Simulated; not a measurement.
## Run report: Tl$_{2}$Pd$_{3}$Se$_{2}$ (charge −0.25), single-point calculation

Tl$_{2}$Pd$_{3}$Se$_{2}$ (7 atoms in the cell, total charge −0.25), computed with DFT r2SCAN, scalar-relativistic, plane waves, PAW, no spin polarisation.

The structure derives from a Materials Project entry. Figures and captions count atoms from 1; the log counts them from 0 in places.

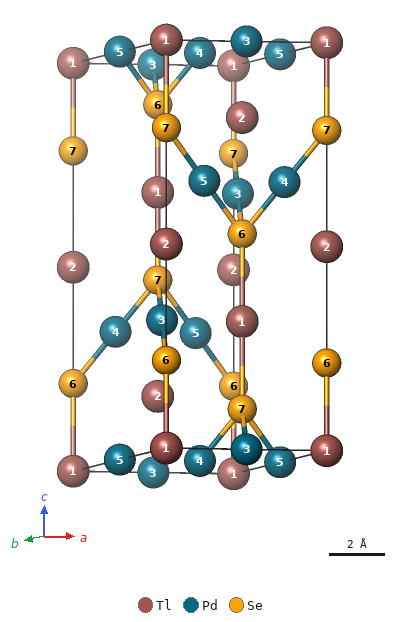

Figure 1. The input geometry (ball-and-stick view of the cell 3 times as large as that of the calculation, set on its symmetry axes, seen at an oblique angle; atoms are numbered from 1 in the order of the input).

Input file:
```yaml
crystal:
  lattice:
    - [-2.9299626445, 5.0748441645, 0.0]
    - [-5.859925289, 0.0, 0.0]
    - [-2.9299626445, 1.6916147215, 5.0269899104]
  atoms:
    - { symbol: Tl, position: [0.0, 0.0, 0.0] }
    - { symbol: Tl, position: [0.5, 0.5, 0.5] }
    - { symbol: Pd, position: [0.0, 0.5, 0.0] }
    - { symbol: Pd, position: [0.5, 0.5, 0.0] }
    - { symbol: Pd, position: [0.5, 0.0, 0.0] }
    - { symbol: Se, position: [0.78518969, 0.78518969, 0.64443093] }
    - { symbol: Se, position: [0.21481031, 0.21481031, 0.35556907] }
total_charge: -0.25
basis:
  ecutwfc: 500
  fft_grid_basis: typed
kpoints:
  mp_grid: { grid: [6, 6, 6] }
hamiltonian:
  xc: r2scan
  pseudopotentials: { kind: paw }
scf:
  occupations: { method: gaussian, width: 0.05 }
output:
  forces: true
  stress: true
  eigenvalues: true
  bader: true
  write_density: true
  volumetric_format: npy
```

Command:
```bash
dft run input.yaml --threads 2 --pin off --max-ram 4096MiB --backend cpu --events-out ev --progress --plain --runs-dir out
```

What the program printed:
```
Engine: dft, aarch64-unknown-linux-gnu
Pseudopotentials: kind: paw
Pseudopotential: Tl, paw, valence charge 13, recommended cutoff 500 eV (meta_gga), Tl.paw
Pseudopotential: Pd, paw, valence charge 18, recommended cutoff 500 eV (meta_gga), Pd.paw
Pseudopotential: Se, paw, valence charge 16, recommended cutoff 500 eV (meta_gga), Se.paw
Functional definition: r2SCAN
  parameter k0 = 0.174
  parameter k1 = 0.065
  parameter a1 = 4.9479
  exchange = r2scan_x(k0 = k0, k1 = k1, a1 = a1)
  correlation = r2scan_c
Crystal: 7 atoms, lattice volume = 149.494 Å³
Basis set: ecut = 500 eV, 3805 PW (Γ), exchange–correlation on 180×180×180 points (64 copies of the dense FFT grid, shifted against one another)
Bands: 68, of which v1, the nominal top of the filled ones, is band 56 counted from 1 (55 counted from 0)
Symmetry: 12 space group operations
Space group: R-3m (ITA 166), of the structure as read, at distance tolerance 5.3e-5 Å
k-points: 32 of 216
Non-local potential: Tl, projectors of the file, l = 0: 2, l = 1: 2, l = 2: 2, l = 3: 1
Non-local potential: Pd, projectors of the file, l = 0: 2, l = 1: 2, l = 2: 2, l = 3: 1
Non-local potential: Se, projectors of the file, l = 0: 2, l = 1: 2, l = 2: 3, l = 3: 1
PAW form: soft (Blöchl's): semilocal exchange-correlation on the pseudo side does not see the compensation charge
PAW frozen core: Tl, regenerated for the run's functional (the file was generated under x = pbe(κ = 0.804, μ = 0.2195149727645171), c = pbe(β = 0.06672455060314922))
PAW frozen core: Pd, regenerated for the run's functional (the file was generated under x = pbe(κ = 0.804, μ = 0.2195149727645171), c = pbe(β = 0.06672455060314922))
PAW frozen core: Se, regenerated for the run's functional (the file was generated under x = pbe(κ = 0.804, μ = 0.2195149727645171), c = pbe(β = 0.06672455060314922))
PAW one-centre angular grid: Tl, 590 points (default); XC on 160 Gauss nodes
PAW one-centre angular grid: Pd, 590 points (default); XC on 160 Gauss nodes
PAW one-centre angular grid: Se, 590 points (default); XC on 160 Gauss nodes
Initial density: superposition of atomic densities (neutral atoms scaled as one to the charged cell's electrons: chi_scale 0, normalization atom), corrected by the library's trained network
Initial wavefunctions: pseudopotential atomic-orbital guess
Functional: x = r2scan, c = r2scan; τ floored in thin density (d = 2e-4 eV/Å³)
SCF iter   1: F=—  HF=-54830.321021 eV  |F-HF|=—  |Δ(HF+E_count)|=         —  Δρ=1.15e-2  dr2=1.33e-1  dr2_τ=4.98e-2  ethr=1.77e-3  ⟨swp⟩=5.5  Hψ=7805  notcnv=0  defer=24
preconditioner: auto → Kerker (q_TF=auto, 2.601 Å⁻¹)  [metal: Δε(μ)=0.019 eV  Ē_g=11.252 eV  σ=0.050 eV  W_gap=0.21  n_scr=52 (ndim 8)  ℏωp=25.1 eV  f_vac=0.000  D(μ)=5.57/eV (n_scr^D=52)]
SCF iter   2: F=—  HF=-54830.345268 eV  |F-HF|=—  |Δ(HF+E_count)|=   2.42e-2  Δρ=5.08e-3  dr2=1.93e-2  dr2_τ=2.62e-3  ethr=1.18e-4  ⟨swp⟩=2.5  Hψ=4136  notcnv=0  defer=143
SCF iter   3: F=—  HF=-54830.346039 eV  |F-HF|=—  |Δ(HF+E_count)|=   7.71e-4  Δρ=2.30e-3  dr2=5.74e-3  dr2_τ=2.79e-4  ethr=1.72e-5  ⟨swp⟩=1.3  Hψ=2047  notcnv=0  defer=143
SCF iter   4: F=—  HF=-54830.345898 eV  |F-HF|=—  |Δ(HF+E_count)|=   1.40e-4  Δρ=4.59e-4  dr2=7.56e-4  dr2_τ=2.10e-5  ethr=5.11e-6  ⟨swp⟩=2.0  Hψ=3088  notcnv=0  defer=143
SCF iter   5: F=—  HF=-54830.345922 eV  |F-HF|=—  |Δ(HF+E_count)|=   2.34e-5  Δρ=2.21e-4  dr2=2.42e-4  dr2_τ=2.44e-6  ethr=6.74e-7  ⟨swp⟩=2.0  Hψ=3385  notcnv=0  defer=143
SCF iter   6: F=—  HF=-54830.345890 eV  |F-HF|=—  |Δ(HF+E_count)|=   3.17e-5  Δρ=9.83e-5  dr2=2.74e-5  dr2_τ=7.20e-7  ethr=2.16e-7  ⟨swp⟩=2.0  Hψ=3443  notcnv=0  defer=143
SCF iter   7: F=—  HF=-54830.345925 eV  |F-HF|=—  |Δ(HF+E_count)|=   3.51e-5  Δρ=3.44e-5  dr2=2.33e-6  dr2_τ=1.09e-7  ethr=2.44e-8  ⟨swp⟩=2.0  Hψ=3123  notcnv=0  defer=143
SCF iter   8: F=—  HF=-54830.345926 eV  |F-HF|=—  |Δ(HF+E_count)|=   4.86e-7  Δρ=1.54e-5  dr2=4.16e-7  dr2_τ=2.25e-8  ethr=2.07e-9  ⟨swp⟩=2.0  Hψ=3129  notcnv=0  defer=143
SCF iter   9: F=-54830.345926 eV  HF=-54830.345926 eV  |F-HF|=1.07e-8  |Δ(HF+E_count)|=   6.89e-8  Δρ=4.78e-6  dr2=3.58e-8  dr2_τ=1.77e-9  ethr=8.91e-11  ⟨swp⟩=9.7  Hψ=9518  notcnv=0
SCF 1 converged in 9 iterations: F = -54830.345926 eV  dr2 = 3.58e-8
  greatest PAW one-centre occupation: 1.003 electrons in one spin orbital (limit 2), on the Pd atom at site 4 (counted from 0), in its partial waves of l = 0
SCF converged after 9 iterations
Free energy (F): -54830.345926 eV
Harris-Foulkes:  -54830.345926 eV  (|F-HF|=1.07e-8)
Internal energy: -54830.338294 eV  (E = F + TS)
E sigma→0 (E₀):  -54830.342110 eV
Entropy (-TS):   -0.007631 eV (-1.090 meV/atom)
Fermi energy:    12.521063 eV
--- Per-component energies (eV) ---
  E_band       = -1461.523024
  E_kinetic    = 2461.000824
  E_local      = -14257.821714  (includes V_loc(G=0)·N_el)
  E_nonlocal   = 102.265000
  E_hartree    = 6285.364765
  E_xc         = -1116.257456
  E_vxc        = -1224.843424  (∫ρ·V_xc dr)
  E_paw        = -35556.579316  (= ΣΔE_a)
  E_vpaw       = -1198.767214  (= ΣTr[D̂ρ^β])
  E_aug_tail   = -0.000048  (compensation charges beyond the density's cutoff)
  E_vtau       = 85.928559  (kinetic-family band-sum trace: ∫τ·v_τ [+ j·A + Jᵃ·Aᵃ] dr)
  E_ewald      = -12745.504071
  E_core_change = -2.806278  (= ΣΔE_core)
  E_smearing   = -0.007631  (= −TS)
  E_closure    = -0.000000  (closes the sum)
  E_deformation_potential = -4.410753  (in the stress; not in F)
  Σ components = -54830.345926   (vs F -54830.345926, Δ=0.00e0)
--- Forces (eV/Å), atoms counted from 1 ---
  atom   1  Tl     0.00000000    -0.00000000     0.00000000
  atom   2  Tl     0.00000000    -0.00000000     0.00000000
  atom   3  Pd    -0.00000000     0.00000000     0.00000000
  atom   4  Pd     0.00000000     0.00000000     0.00000000
  atom   5  Pd     0.00000000     0.00000000     0.00000000
  atom   6  Se     0.00000000     0.00000000    -0.06927831
  atom   7  Se    -0.00000000    -0.00000000     0.06927831
  max |Σ_I F_I| component: 2.78e-17 eV/Å
--- Stress (GPa, compression-positive) ---
        0.143536      -0.000000      -0.000000
       -0.000000       0.143536      -0.000000
       -0.000000      -0.000000       0.188413
  P = ⅓ Tr σ = 0.1585 GPa (1.585 kbar)
--- Band table (eV; the first three rows and the last of 32) ---
  k-point 0: bands = ["-74.2546", "-74.2420", "-74.2420", "-39.4509", "-39.3696", "-39.3696", "-39.1073", "-39.1021", "-39.1021", "-39.0355", "-39.0231", "-39.0231", "-36.2858", "-36.2858", "-36.2833", "-36.2820", "-36.2807", "-36.2807", "-36.2736", "-36.2736", "-36.2729", "-36.2729", "-1.9912", "-0.7364", "0.5348", "0.5348", "0.5413", "0.6234", "0.6234", "0.7606", "0.7606", "0.7701", "0.8548", "0.8548", "4.8521", "6.1695", "6.7000", "7.0927", "7.0927", "8.7713", "8.7713", "9.0298", "9.2261", "9.7429", "9.7429", "9.8228", "9.8228", "10.3486", "10.3572", "10.3572", "10.6051", "10.6051", "11.5577", "11.8172", "11.8918", "12.0932", "12.0932", "12.3649", "12.3649", "12.8317", "17.1196", "17.1196", "17.4709", "17.5330", "17.5330", "19.5791", "22.2858", "22.8127"]
  k-point 1: bands = ["-74.2546", "-74.2420", "-74.2420", "-39.4509", "-39.3696", "-39.3696", "-39.1074", "-39.1021", "-39.1021", "-39.0355", "-39.0231", "-39.0231", "-36.2858", "-36.2858", "-36.2833", "-36.2819", "-36.2807", "-36.2807", "-36.2736", "-36.2736", "-36.2729", "-36.2729", "-1.9083", "-0.8566", "0.5393", "0.5393", "0.5770", "0.6323", "0.6323", "0.7685", "0.7685", "0.7875", "0.8480", "0.8480", "4.9325", "6.0424", "6.6664", "7.1404", "7.1404", "8.7691", "8.7691", "8.8930", "9.3778", "9.3778", "9.6800", "9.8550", "9.8550", "10.2918", "10.2918", "10.3313", "10.3449", "10.5996", "10.5996", "11.5576", "12.0156", "12.0156", "12.5047", "12.9348", "12.9348", "14.2154", "16.4193", "16.9522", "16.9522", "18.0498", "18.0498", "20.1051", "21.6970", "21.6970"]
  k-point 2: bands = ["-74.2546", "-74.2420", "-74.2420", "-39.4509", "-39.3696", "-39.3696", "-39.1075", "-39.1021", "-39.1021", "-39.0355", "-39.0231", "-39.0231", "-36.2856", "-36.2856", "-36.2833", "-36.2819", "-36.2809", "-36.2809", "-36.2736", "-36.2736", "-36.2730", "-36.2730", "-1.6898", "-1.1158", "0.5477", "0.5477", "0.6048", "0.6524", "0.6524", "0.7846", "0.7846", "0.8300", "0.8327", "0.8327", "4.8395", "6.0966", "6.9323", "7.2563", "7.2563", "8.5348", "8.7680", "8.7680", "9.0368", "9.0368", "9.3555", "9.4539", "9.4539", "9.8713", "10.2421", "10.2421", "10.3375", "10.5904", "10.5904", "11.5574", "12.4357", "12.4357", "13.2013", "13.4717", "13.4717", "15.4978", "16.3399", "16.9739", "16.9739", "18.7409", "18.8166", "18.8166", "20.6431", "20.6431"]
  k-point 31: bands = ["-74.2483", "-74.2483", "-74.2420", "-39.4069", "-39.4069", "-39.3669", "-39.0919", "-39.0836", "-39.0836", "-39.0542", "-39.0542", "-39.0364", "-36.2856", "-36.2841", "-36.2839", "-36.2819", "-36.2817", "-36.2809", "-36.2735", "-36.2734", "-36.2731", "-36.2731", "-1.4007", "-1.3731", "0.6055", "0.6152", "0.6288", "0.6664", "0.6771", "0.7853", "0.7856", "0.8140", "0.8465", "0.8477", "5.3405", "5.3997", "7.0383", "7.6508", "7.7921", "8.1331", "8.3789", "8.5851", "8.6446", "8.7893", "9.1313", "9.1844", "9.7413", "9.8602", "10.0426", "10.1443", "10.3332", "10.7821", "10.8316", "10.9952", "11.7054", "12.1200", "12.1676", "14.9783", "15.1966", "15.6081", "16.5904", "17.3393", "17.7517", "18.2923", "19.1246", "20.2844", "20.4384", "21.3165"]
--- Bader charges: 7 sites ---
  site symbol  charge [e]  shift [e]
     0     Tl      0.4370     0.0000
     1     Tl      0.4481     0.0000
     2     Pd     -0.0792     0.0046
     3     Pd     -0.0792     0.0046
     4     Pd     -0.0792     0.0046
     5     Se     -0.4487     0.0068
     6     Se     -0.4487     0.0068
  estimated error of the sums over rays = 6.6e-4 e
```

Results in brief:

| quantity | value |
| --- | --- |
| outcome | converged |
| space group (tolerance 0.01 Å) | R-3m (166) |
| electrons treated | 112.250 |
| free energy | −54830.3459 eV |
| Fermi energy | 12.521 eV |
| gap on the k-point mesh | none (metallic) |
| pressure | 0.16 GPa |
| largest force (length of the vector) | 0.069 eV/Å |
| hardware | 2 threads of Arm Neoverse N1, 98 GiB of memory available, shared host |
| wall time | 83 s (CPU time 2.7 min) |
| peak memory | 0.98 GiB |

Notes:

Spin–orbit coupling is left out, which matters for Tl.
